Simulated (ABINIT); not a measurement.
**Optical-spectrum calculation of PbO (part 1 of 2)**

The run: optical-spectrum calculation of PbO (4 atoms in the cell). Method and program: Kohn-Sham DFT of a periodic cell, PBE, PseudoDojo NC SR PBE v0.4.1 standard, no spin polarisation (ABINIT 10.8.3).

The structure derives from an entry of the Crystallography Open Database.

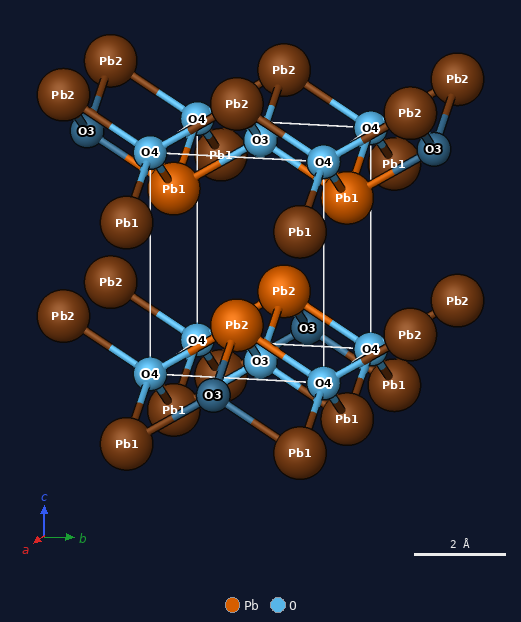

Figure 1. The structure (ball-and-stick view of the cell of the calculation, seen slightly off an axis; neighbours outside the cell are drawn fainter; atoms are numbered from 1 in the order of the input).

**Summary**

- outcome: converged
- space group (tolerance 0.01 Å): P4/nmm (129)
- electrons treated: 40
- free energy: −4730.2800 eV
- Fermi energy of the self-consistent step: 3.668 eV
- pressure: 2.83 GPa
- largest force (length of the vector): 0.065 eV/Å
- hardware: 1 thread of Arm Neoverse V1, 24 GiB of memory available, shared host

Further notes kept with the run: FFT mesh is not compatible with symmetries. Wavefunction symmetrization might be affected by large errors!. Points of doubt noted for this run: cutoff too low for stress. Spin–orbit coupling is left out, which matters for Pb.

**The input**
```
ndtset 3

pp_dirpath "./"
pseudos "Pb.upf, O.upf"

acell 3*1.0 Angstrom
rprim
     3.9900000000     0.0000000000     0.0000000000
     0.0000000000     3.9900000000     0.0000000000
     0.0000000000     0.0000000000     5.0100000000
ntypat 2
znucl 82 8
natom 4
typat 1 1 2 2
xred
            1/2            0.0   0.7600000000
            0.0            1/2   0.2400000000
            1/2            1/2            0.0
            0.0            0.0            0.0

ecut 952.398519 eV

ngkpt 8 8 8
nshiftk 1
shiftk 0.5 0.5 0.5
istwfk *1

ixc 11

occopt 1

nstep 80
diemac 6.0

iomode 3
prteig 0
prtebands 0

nband1 20
tolvrs1 1.0e-12
prtden1 1
prtwf1 0
kptopt1 1

iscf2 -2
getden2 1
nband2 32
nbdbuf2 4
tolwfr2 1.0e-12
nstep2 120
prtden2 0
kptopt2 1

optdriver3 8
wfk_task3 "wfk_optics_fullbz"
getwfk3 2
nband3 28
kptopt3 1
prtevk3 1
inclvkb3 2
```

**File optic.abi**
```
&FILES
 ddkfile_1 = 'runo_DS3_1_EVK.nc',
 ddkfile_2 = 'runo_DS3_2_EVK.nc',
 ddkfile_3 = 'runo_DS3_3_EVK.nc',
 wfkfile = 'runo_DS3_WFK.nc'
/
&PARAMETERS
 broadening = 0.003675,
 domega = 0.002,
 maxomega = 0.8,
 scissor = 0.018375,
 tolerance = 0.002
/
&COMPUTATIONS
 num_lin_comp = 2,
 lin_comp = 11,33,
 num_nonlin_comp = 0
/
```

Launched with:
```bash
abinit run.abi > log 2>&1
optic optic.abi > optic.log 2>&1
```

**Log**
```
.Version 10.8.3 of ABINIT
 DATASET    1 : space group P4/n m m (#129); Bravais tP (primitive tetrag.)
================================================================================
 Values of the parameters that define the memory need for DATASET  1.
     intxc =       0    ionmov =       0      iscf =       7    lmnmax =       6
     lnmax =       6     mgfft =      54  mpssoang =       3    mqgrid =    3001
     natom =       4  nloc_mem =       1    nspden =       1   nspinor =       1
    nsppol =       1      nsym =      16    n1xccc =    2501    ntypat =       2
    occopt =       1   xclevel =       2
       mpw =        5343          nfft =      109350          nkpt =          40
================================================================================
================================================================================

 DATASET    2 : space group P4/n m m (#129); Bravais tP (primitive tetrag.)
================================================================================
 Values of the parameters that define the memory need for DATASET  2.
     intxc =       0    ionmov =       0      iscf =      -2    lmnmax =       6
     lnmax =       6     mgfft =      54  mpssoang =       3    mqgrid =    3001
     natom =       4  nloc_mem =       1    nspden =       1   nspinor =       1
    nsppol =       1      nsym =      16    n1xccc =    2501    ntypat =       2
    occopt =       1   xclevel =       2
       mpw =        5343          nfft =      109350          nkpt =          40
================================================================================
================================================================================

 DATASET    3 : space group P4/n m m (#129); Bravais tP (primitive tetrag.)
================================================================================
 Values of the parameters that define the memory need for DATASET  3.
     intxc =       0    ionmov =       0      iscf =       7    lmnmax =       6
     lnmax =       6     mgfft =      54  mpssoang =       3    mqgrid =    3001
     natom =       4  nloc_mem =       1    nspden =       1   nspinor =       1
    nsppol =       1      nsym =      16    n1xccc =    2501    ntypat =       2
    occopt =       1   xclevel =       2
       mpw =        5343          nfft =      109350          nkpt =          40
================================================================================
================================================================================

--------------------------------------------------------------------------------
------------- Echo of variables that govern the present computation ------------
--------------------------------------------------------------------------------
 -outvars: echo values of preprocessed input variables --------
            acell      1.8897261259E+00  1.8897261259E+00  1.8897261259E+00 Bohr
              amu      2.07200000E+02  1.59994000E+01
           diemac      6.00000000E+00
             ecut      3.50000000E+01 Hartree
           getden1          0
           getden2          1
           getden3          0
           getwfk1          0
           getwfk2          0
           getwfk3          2
             iscf1          7
             iscf2         -2
             iscf3          7
              ixc          11
           jdtset        1    2    3
         kptrlatt        8    0    0      0    8    0      0    0    8
          kptrlen      6.03200579E+01
            natom           4
            nband1         20
            nband2         32
            nband3         28
           nbdbuf1          0
           nbdbuf2          4
           nbdbuf3          0
           ndtset           3
            ngfft          45      45      54
             nkpt          40
            nstep1         80
            nstep2        120
            nstep3         80
             nsym          16
           ntypat           2
        optdriver1          0
        optdriver2          0
        optdriver3          8
           prtden1          1
           prtden2          0
           prtden3          1
        prtebands           0
           prteig           0
           prtevk1          0
           prtevk2          0
           prtevk3          1
            prtwf1          0
            prtwf2          1
            prtwf3          1
            rprim      3.9900000000E+00  0.0000000000E+00  0.0000000000E+00
                       0.0000000000E+00  3.9900000000E+00  0.0000000000E+00
                       0.0000000000E+00  0.0000000000E+00  5.0100000000E+00
           shiftk      5.00000000E-01  5.00000000E-01  5.00000000E-01
          spgroup         129
           tolvrs1     1.00000000E-12
           tolvrs2     0.00000000E+00
           tolvrs3     0.00000000E+00
           tolwfr1     0.00000000E+00
           tolwfr2     1.00000000E-12
           tolwfr3     0.00000000E+00
            typat      1  1  2  2
         wfk_task1          0
         wfk_task2          0
         wfk_task3          7
           xangst      1.9950000000E+00  0.0000000000E+00  3.8076000000E+00
                       0.0000000000E+00  1.9950000000E+00  1.2024000000E+00
                       1.9950000000E+00  1.9950000000E+00  0.0000000000E+00
                       0.0000000000E+00  0.0000000000E+00  0.0000000000E+00
            xcart      3.7700036212E+00  0.0000000000E+00  7.1953211970E+00
                       0.0000000000E+00  3.7700036212E+00  2.2722066938E+00
                       3.7700036212E+00  3.7700036212E+00  0.0000000000E+00
                       0.0000000000E+00  0.0000000000E+00  0.0000000000E+00
             xred      5.0000000000E-01  0.0000000000E+00  7.6000000000E-01
                       0.0000000000E+00  5.0000000000E-01  2.4000000000E-01
                       5.0000000000E-01  5.0000000000E-01  0.0000000000E+00
                       0.0000000000E+00  0.0000000000E+00  0.0000000000E+00
            znucl       82.00000    8.00000

================================================================================

 chkinp: Checking input parameters for consistency, jdtset=   1.

 chkinp: Checking input parameters for consistency, jdtset=   2.

 chkinp: Checking input parameters for consistency, jdtset=   3.

================================================================================
== DATASET  1 ==================================================================

--- !DatasetInfo
iteration_state: {dtset: 1, }
dimensions: {natom: 4, nkpt: 40, mband: 20, nsppol: 1, nspinor: 1, nspden: 1, mpw: 5343, }
cutoff_energies: {ecut:  35.0, pawecutdg:  -1.0, }
electrons: {nelect:   4.00000000E+01, charge:   0.00000000E+00, occopt:   1.00000000E+00, tsmear:   1.00000000E-02, }
meta: {optdriver: 0, ionmov: 0, optcell: 0, iscf: 7, paral_kgb: 0, }
...

 Exchange-correlation functional for the present dataset will be:
  GGA: Perdew-Burke-Ernzerhof functional - ixc=11
  J.P.Perdew, K.Burke, M.Ernzerhof, PRL 77, 3865 (1996)

 Real(R)+Recip(G) space primitive vectors, cartesian coordinates (Bohr,Bohr^-1):
 R(1)=  7.5400072  0.0000000  0.0000000  G(1)=  0.1326259  0.0000000  0.0000000
 R(2)=  0.0000000  7.5400072  0.0000000  G(2)=  0.0000000  0.1326259  0.0000000
 R(3)=  0.0000000  0.0000000  9.4675279  G(3)=  0.0000000  0.0000000  0.1056242
 Unit cell volume ucvol=  5.3824514E+02 bohr^3
 Angles (23,13,12)=  9.00000000E+01  9.00000000E+01  9.00000000E+01 degrees

 getcut: wavevector=  0.0000  0.0000  0.0000  ngfft=  45  45  54
         ecut(hartree)=     35.000   => boxcut(ratio)=   2.14170

--- Pseudopotential description ------------------------------------------------
- pspini: atom type   1  psp file is ./Pb.upf
  82.00000  14.00000  171031                  znucl, zion, pspdat
12 -101130 2 -1 1678                          pspcod,pspxc,lmax,lloc,mmax
     nproj     2     2     2

- pspini: atom type   2  psp file is ./O.upf
   8.00000   6.00000  171031                  znucl, zion, pspdat
12 -101130 2 -1 936                           pspcod,pspxc,lmax,lloc,mmax
     nproj     2     2     1

   4.05699627E+03                                ecore*ucvol(ha*bohr**3)
--------------------------------------------------------------------------------

================================================================================

--- !BeginCycle
iteration_state: {dtset: 1, }
solver: {iscf: 7, nstep: 80, nline: 4, wfoptalg: 0, }
tolerances: {tolvrs: 1.00E-12, }
...

     iter   Etot(hartree)      deltaE(h)  residm     vres2
 ETOT  1  -172.48950334090    -1.725E+02 2.693E-01 2.593E+02
 ETOT  2  -173.79744455599    -1.308E+00 6.657E-02 3.293E+02
 ETOT  3  -173.83163888668    -3.419E-02 2.285E-02 1.560E+01
 ETOT  4  -173.82610495246     5.534E-03 1.805E-03 7.116E+01
 ETOT  5  -173.82786273367    -1.758E-03 3.266E-04 4.516E+01
 ETOT  6  -173.83324302070    -5.380E-03 1.533E-04 9.078E+00
 ETOT  7  -173.83454547685    -1.302E-03 1.028E-05 2.797E-01
 ETOT  8  -173.83457567935    -3.020E-05 3.190E-06 4.402E-02
 ETOT  9  -173.83458206255    -6.383E-06 2.040E-07 8.741E-04
 ETOT 10  -173.83458222793    -1.654E-07 3.992E-08 5.119E-05
 ETOT 11  -173.83458224054    -1.261E-08 4.750E-09 2.159E-07
 ETOT 12  -173.83458224104    -4.971E-10 2.534E-09 9.615E-08
 ETOT 13  -173.83458224114    -1.003E-10 2.729E-10 1.571E-08
 ETOT 14  -173.83458224116    -2.183E-11 1.282E-10 4.784E-11
 ETOT 15  -173.83458224117    -7.816E-12 1.502E-11 6.787E-11
 ETOT 16  -173.83458224117     7.390E-13 7.068E-12 1.162E-12
 ETOT 17  -173.83458224116     2.956E-12 8.339E-13 2.500E-13

 At SCF step   17       vres2   =  2.50E-13 < tolvrs=  1.00E-12 =>converged.

 Cartesian components of stress tensor (hartree/bohr^3)
  sigma(1 1)= -1.12499472E-04  sigma(3 2)=  0.00000000E+00
  sigma(2 2)= -1.12499472E-04  sigma(3 1)=  0.00000000E+00
  sigma(3 3)= -6.33815281E-05  sigma(2 1)=  0.00000000E+00
```
